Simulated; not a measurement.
Molecular dynamics of CH$_{6}$O$_{3}$SZr (part 1 of 2)

System: CH$_{6}$O$_{3}$SZr, SMILES C[S][Zr]([OH])([OH])[OH].
Method: UKS revPBE-d3bjatm/def2-SVP.

The geometry comes from this level: PBE0-D4/def2-TZVP.

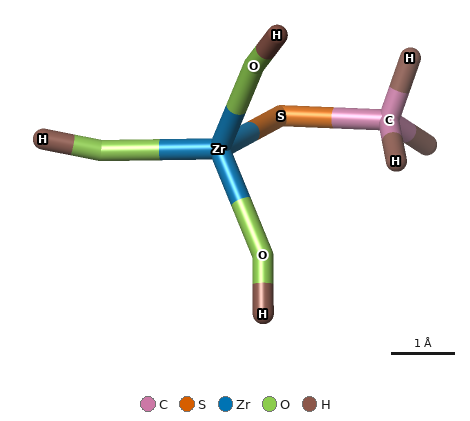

The structure as given in the input (stick view, seen at a tilt). Sticks mark near contacts. Bond lengths as drawn: C–H 1.09 Å, C–S 1.83 Å, H–O 0.95 Å, O–Zr 1.92 to 1.93 Å and S–Zr 2.46 Å.

Input file
```yaml
crystal:
  periodic: [false, false, false]
  atoms:
    - {symbol: C, position_ang: [-0.616753, -1.272346, 1.707121]}
    - {symbol: S, position_ang: [1.012258, -1.317405, 0.883342]}
    - {symbol: Zr, position_ang: [0.495336, 0.452860, -0.737771]}
    - {symbol: O, position_ang: [2.059278, 0.655587, -1.827047]}
    - {symbol: O, position_ang: [-1.044457, -0.117940, -1.747589]}
    - {symbol: O, position_ang: [0.048284, 2.050904, 0.230893]}
    - {symbol: H, position_ang: [-1.412022, -0.919959, 1.045050]}
    - {symbol: H, position_ang: [-0.869960, -2.287676, 2.012425]}
    - {symbol: H, position_ang: [-0.574660, -0.632120, 2.587619]}
    - {symbol: H, position_ang: [2.804357, 1.041874, -2.277978]}
    - {symbol: H, position_ang: [-1.530749, -0.470069, -2.486957]}
    - {symbol: H, position_ang: [-0.370911, 2.816301, 0.610870]}
basis:
  gaussian: {orbitals: def2-SVP}
magnetization: {spin_polarized: true, initial_magnetization: 0}
hamiltonian: {xc: {name: revPBE}, dispersion: d3bjatm}
md: {timestep: 2 fs, n_steps: 50, ensemble: nvt_nose_hoover, temperature: 300, initial_velocities: maxwell_boltzmann, seed: 390}
```

Run as:
```bash
dft run in.yaml --threads 4 --pin off --events-out ev --progress --plain --max-ram 11315MiB
```

What the program printed
```
Functional definition: revPBE
  name "revPBE"
  cite "Zhang & Yang, Phys. Rev. Lett. 80, 890 (1998) doi:10.1103/PhysRevLett.80.890"
  cite "Perdew, Burke & Ernzerhof, Phys. Rev. Lett. 77, 3865 (1996) doi:10.1103/PhysRevLett.77.3865"
  parameter kappa = 1.245
  parameter beta = 0.06672455060314922
  exchange = pbe_x(kappa = kappa, mu = beta*pi^2/3)
  correlation = pbe_c(beta = beta)
1418 factors; their error is unknown
mean field evaluation 1: about -19364.7994 eV, gradient 7.6e1 eV
mean field evaluation 2: about -19173.0547 eV, gradient 2.1e2 eV
mean field evaluation 4: about -19384.4644 eV, gradient 1.8e1 eV
mean field evaluation 8: about -19386.0377 eV, gradient 2.8e-1 eV
mean field evaluation 16: about -19385.9914 eV, gradient 1.1e-3 eV
mean field -19385.99139988 eV, -712.4220436486 hartree, gradient 5.6e-5 eV, S^2 0.000000; 0 other end points of the search recorded, 0 dependent functions left out
the calculation of the forces begins
reference -19385.99151103 eV, -712.4220477335 hartree; 32, 32 occupied and 103, 103 virtual orbitals, 1418 factors
md step     0: t =     0.00 fs  T =   300.0 K  F+E_penalty+E_count = -19386.62573688 eV  E_kin = 0.387780 eV  conserved = -19386.23795689 eV  (33 SCF iters)
these checks for a lower state are left out or cut short: starts, cluster_reference, orbital_swaps, neighbouring_geometries, increment
1418 factors; their error is unknown
mean field -19385.92889938 eV, -712.4197467977 hartree, gradient 2.5e-5 eV, S^2 0.000000; 0 other end points of the search recorded, 0 dependent functions left out
the calculation of the forces begins
reference -19385.92901031 eV, -712.4197508742 hartree; 32, 32 occupied and 103, 103 virtual orbitals, 1418 factors
md step     1: t =     2.00 fs  T =   265.3 K  F+E_penalty+E_count = -19386.56274998 eV  E_kin = 0.342968 eV  conserved = -19386.21978610 eV  (32 SCF iters, 5 dispersion substeps)
[... from here on the SCF iterations and repeated set-up lines of each step are left out, up to the last step ...]
md step     2: t =     4.00 fs  T =   222.2 K  F+E_penalty+E_count = -19386.50272481 eV  E_kin = 0.287179 eV  conserved = -19386.21558257 eV  (32 SCF iters, 5 dispersion substeps)
md step     3: t =     6.00 fs  T =   227.8 K  F+E_penalty+E_count = -19386.51805844 eV  E_kin = 0.294489 eV  conserved = -19386.22369329 eV  (33 SCF iters, 5 dispersion substeps)
md step     4: t =     8.00 fs  T =   206.0 K  F+E_penalty+E_count = -19386.49078654 eV  E_kin = 0.266248 eV  conserved = -19386.22480184 eV  (32 SCF iters, 5 dispersion substeps)
md step     5: t =    10.00 fs  T =   210.1 K  F+E_penalty+E_count = -19386.49190281 eV  E_kin = 0.271623 eV  conserved = -19386.22074316 eV  (33 SCF iters, 5 dispersion substeps)
md step     6: t =    12.00 fs  T =   238.6 K  F+E_penalty+E_count = -19386.54397473 eV  E_kin = 0.308433 eV  conserved = -19386.23628906 eV  (33 SCF iters, 5 dispersion substeps)
md step     7: t =    14.00 fs  T =   198.3 K  F+E_penalty+E_count = -19386.46178657 eV  E_kin = 0.256301 eV  conserved = -19386.20656110 eV  (33 SCF iters, 5 dispersion substeps)
md step     8: t =    16.00 fs  T =   228.8 K  F+E_penalty+E_count = -19386.53047372 eV  E_kin = 0.295733 eV  conserved = -19386.23620830 eV  (33 SCF iters, 5 dispersion substeps)
md step     9: t =    18.00 fs  T =   208.9 K  F+E_penalty+E_count = -19386.49041784 eV  E_kin = 0.269984 eV  conserved = -19386.22236097 eV  (32 SCF iters, 5 dispersion substeps)
md step    10: t =    20.00 fs  T =   203.5 K  F+E_penalty+E_count = -19386.48807559 eV  E_kin = 0.263090 eV  conserved = -19386.22741216 eV  (34 SCF iters, 5 dispersion substeps)
md step    11: t =    22.00 fs  T =   208.8 K  F+E_penalty+E_count = -19386.48866183 eV  E_kin = 0.269916 eV  conserved = -19386.22174167 eV  (34 SCF iters, 5 dispersion substeps)
md step    12: t =    24.00 fs  T =   176.0 K  F+E_penalty+E_count = -19386.45030459 eV  E_kin = 0.227531 eV  conserved = -19386.22636516 eV  (34 SCF iters, 5 dispersion substeps)
md step    13: t =    26.00 fs  T =   143.3 K  F+E_penalty+E_count = -19386.39689620 eV  E_kin = 0.185279 eV  conserved = -19386.21577257 eV  (34 SCF iters, 5 dispersion substeps)
md step    14: t =    28.00 fs  T =   142.1 K  F+E_penalty+E_count = -19386.41792758 eV  E_kin = 0.183641 eV  conserved = -19386.23902546 eV  (34 SCF iters, 5 dispersion substeps)
md step    15: t =    30.00 fs  T =    98.2 K  F+E_penalty+E_count = -19386.32622700 eV  E_kin = 0.126945 eV  conserved = -19386.20457959 eV  (34 SCF iters, 5 dispersion substeps)
md step    16: t =    32.00 fs  T =   129.1 K  F+E_penalty+E_count = -19386.39169808 eV  E_kin = 0.166860 eV  conserved = -19386.23074919 eV  (34 SCF iters, 5 dispersion substeps)
md step    17: t =    34.00 fs  T =   116.5 K  F+E_penalty+E_count = -19386.36014612 eV  E_kin = 0.150625 eV  conserved = -19386.21616920 eV  (34 SCF iters, 5 dispersion substeps)
md step    18: t =    36.00 fs  T =   124.8 K  F+E_penalty+E_count = -19386.37940809 eV  E_kin = 0.161377 eV  conserved = -19386.22548594 eV  (35 SCF iters, 5 dispersion substeps)
md step    19: t =    38.00 fs  T =   141.7 K  F+E_penalty+E_count = -19386.39497165 eV  E_kin = 0.183134 eV  conserved = -19386.22026998 eV  (34 SCF iters, 5 dispersion substeps)
md step    20: t =    40.00 fs  T =   140.2 K  F+E_penalty+E_count = -19386.38894392 eV  E_kin = 0.181268 eV  conserved = -19386.21722506 eV  (33 SCF iters, 5 dispersion substeps)
md step    21: t =    42.00 fs  T =   145.1 K  F+E_penalty+E_count = -19386.38973699 eV  E_kin = 0.187502 eV  conserved = -19386.21300220 eV  (33 SCF iters, 5 dispersion substeps)
md step    22: t =    44.00 fs  T =   177.7 K  F+E_penalty+E_count = -19386.44951894 eV  E_kin = 0.229685 eV  conserved = -19386.23207437 eV  (33 SCF iters, 5 dispersion substeps)
md step    23: t =    46.00 fs  T =   169.0 K  F+E_penalty+E_count = -19386.41411861 eV  E_kin = 0.218432 eV  conserved = -19386.20959527 eV  (33 SCF iters, 5 dispersion substeps)
md step    24: t =    48.00 fs  T =   190.0 K  F+E_penalty+E_count = -19386.45168170 eV  E_kin = 0.245535 eV  conserved = -19386.22187581 eV  (32 SCF iters, 5 dispersion substeps)
md step    25: t =    50.00 fs  T =   175.1 K  F+E_penalty+E_count = -19386.42162898 eV  E_kin = 0.226305 eV  conserved = -19386.21298802 eV  (33 SCF iters, 5 dispersion substeps)
md step    26: t =    52.00 fs  T =   156.6 K  F+E_penalty+E_count = -19386.40457902 eV  E_kin = 0.202430 eV  conserved = -19386.22165571 eV  (32 SCF iters, 5 dispersion substeps)
md step    27: t =    54.00 fs  T =   148.4 K  F+E_penalty+E_count = -19386.38816414 eV  E_kin = 0.191878 eV  conserved = -19386.21757457 eV  (33 SCF iters, 5 dispersion substeps)
md step    28: t =    56.00 fs  T =   135.4 K  F+E_penalty+E_count = -19386.36455539 eV  E_kin = 0.175033 eV  conserved = -19386.21255591 eV  (33 SCF iters, 5 dispersion substeps)
md step    29: t =    58.00 fs  T =   129.9 K  F+E_penalty+E_count = -19386.35126889 eV  E_kin = 0.167952 eV  conserved = -19386.20806699 eV  (33 SCF iters, 5 dispersion substeps)
md step    30: t =    60.00 fs  T =   156.1 K  F+E_penalty+E_count = -19386.39845876 eV  E_kin = 0.201823 eV  conserved = -19386.22333298 eV  (33 SCF iters, 5 dispersion substeps)
md step    31: t =    62.00 fs  T =   148.9 K  F+E_penalty+E_count = -19386.37761358 eV  E_kin = 0.192522 eV  conserved = -19386.21395433 eV  (33 SCF iters, 5 dispersion substeps)
md step    32: t =    64.00 fs  T =   164.5 K  F+E_penalty+E_count = -19386.39176639 eV  E_kin = 0.212674 eV  conserved = -19386.21027459 eV  (33 SCF iters, 5 dispersion substeps)
md step    33: t =    66.00 fs  T =   186.7 K  F+E_penalty+E_count = -19386.42021261 eV  E_kin = 0.241326 eV  conserved = -19386.21276228 eV  (33 SCF iters, 5 dispersion substeps)
md step    34: t =    68.00 fs  T =   194.7 K  F+E_penalty+E_count = -19386.42712576 eV  E_kin = 0.251686 eV  conserved = -19386.21232952 eV  (33 SCF iters, 5 dispersion substeps)
md step    35: t =    70.00 fs  T =   222.1 K  F+E_penalty+E_count = -19386.46244712 eV  E_kin = 0.287047 eV  conserved = -19386.21567007 eV  (33 SCF iters, 5 dispersion substeps)
md step    36: t =    72.00 fs  T =   218.8 K  F+E_penalty+E_count = -19386.45450599 eV  E_kin = 0.282865 eV  conserved = -19386.21555980 eV  (34 SCF iters, 5 dispersion substeps)
md step    37: t =    74.00 fs  T =   182.8 K  F+E_penalty+E_count = -19386.38738073 eV  E_kin = 0.236287 eV  conserved = -19386.19840279 eV  (32 SCF iters, 5 dispersion substeps)
md step    38: t =    76.00 fs  T =   187.5 K  F+E_penalty+E_count = -19386.41393807 eV  E_kin = 0.242408 eV  conserved = -19386.22204177 eV  (33 SCF iters, 5 dispersion substeps)
md step    39: t =    78.00 fs  T =   151.2 K  F+E_penalty+E_count = -19386.34302487 eV  E_kin = 0.195486 eV  conserved = -19386.20104957 eV  (33 SCF iters, 5 dispersion substeps)
md step    40: t =    80.00 fs  T =   162.6 K  F+E_penalty+E_count = -19386.35809533 eV  E_kin = 0.210158 eV  conserved = -19386.20430425 eV  (35 SCF iters, 5 dispersion substeps)
md step    41: t =    82.00 fs  T =   184.0 K  F+E_penalty+E_count = -19386.39073834 eV  E_kin = 0.237794 eV  conserved = -19386.21254115 eV  (33 SCF iters, 5 dispersion substeps)
md step    42: t =    84.00 fs  T =   171.5 K  F+E_penalty+E_count = -19386.35878267 eV  E_kin = 0.221734 eV  conserved = -19386.20002249 eV  (33 SCF iters, 5 dispersion substeps)
md step    43: t =    86.00 fs  T =   202.3 K  F+E_penalty+E_count = -19386.40684911 eV  E_kin = 0.261534 eV  conserved = -19386.21190590 eV  (33 SCF iters, 5 dispersion substeps)
md step    44: t =    88.00 fs  T =   202.0 K  F+E_penalty+E_count = -19386.39007462 eV  E_kin = 0.261112 eV  conserved = -19386.19951540 eV  (34 SCF iters, 5 dispersion substeps)
md step    45: t =    90.00 fs  T =   206.8 K  F+E_penalty+E_count = -19386.38486158 eV  E_kin = 0.267259 eV  conserved = -19386.19220172 eV  (33 SCF iters, 5 dispersion substeps)
md step    46: t =    92.00 fs  T =   282.1 K  F+E_penalty+E_count = -19386.50617440 eV  E_kin = 0.364696 eV  conserved = -19386.22094591 eV  (32 SCF iters, 5 dispersion substeps)
md step    47: t =    94.00 fs  T =   268.8 K  F+E_penalty+E_count = -19386.44824156 eV  E_kin = 0.347441 eV  conserved = -19386.18573091 eV  (33 SCF iters, 5 dispersion substeps)
md step    48: t =    96.00 fs  T =   290.0 K  F+E_penalty+E_count = -19386.48973924 eV  E_kin = 0.374872 eV  conserved = -19386.20530027 eV  (34 SCF iters, 5 dispersion substeps)
md step    49: t =    98.00 fs  T =   264.8 K  F+E_penalty+E_count = -19386.43822611 eV  E_kin = 0.342331 eV  conserved = -19386.19174086 eV  (33 SCF iters, 5 dispersion substeps)
these checks for a lower state are left out or cut short: starts, cluster_reference, orbital_swaps, neighbouring_geometries, increment
1418 factors; their error is unknown
mean field -19385.75672538 eV, -712.4134195198 hartree, gradient 8.3e-6 eV, S^2 0.000000; 0 other end points of the search recorded, 0 dependent functions left out
the calculation of the forces begins
reference -19385.75683352 eV, -712.4134234938 hartree; 32, 32 occupied and 103, 103 virtual orbitals, 1418 factors
1418 factors; their error is unknown
mean field evaluation 416: about -19365.0923 eV, gradient 7.5e1 eV
mean field -19385.75672538 eV, -712.4134195198 hartree, gradient 8.4e-6 eV, S^2 0.000000; 1 other end points of the search recorded, 0 dependent functions left out
the calculation of the forces begins
reference -19385.75683352 eV, -712.4134234938 hartree; 32, 32 occupied and 103, 103 virtual orbitals, 1418 factors
md step    50: t =   100.00 fs  T =   241.3 K  F+E_penalty+E_count = -19386.41243839 eV  E_kin = 0.311959 eV  conserved = -19386.20122119 eV  (35 SCF iters, 5 dispersion substeps)
```

Time and hardware: the run behind this (12 atoms in its input) needed 3 min (wall time) on 4 threads of Arm Neoverse V1. The host was shared, so the time is rough. The program was a development build.
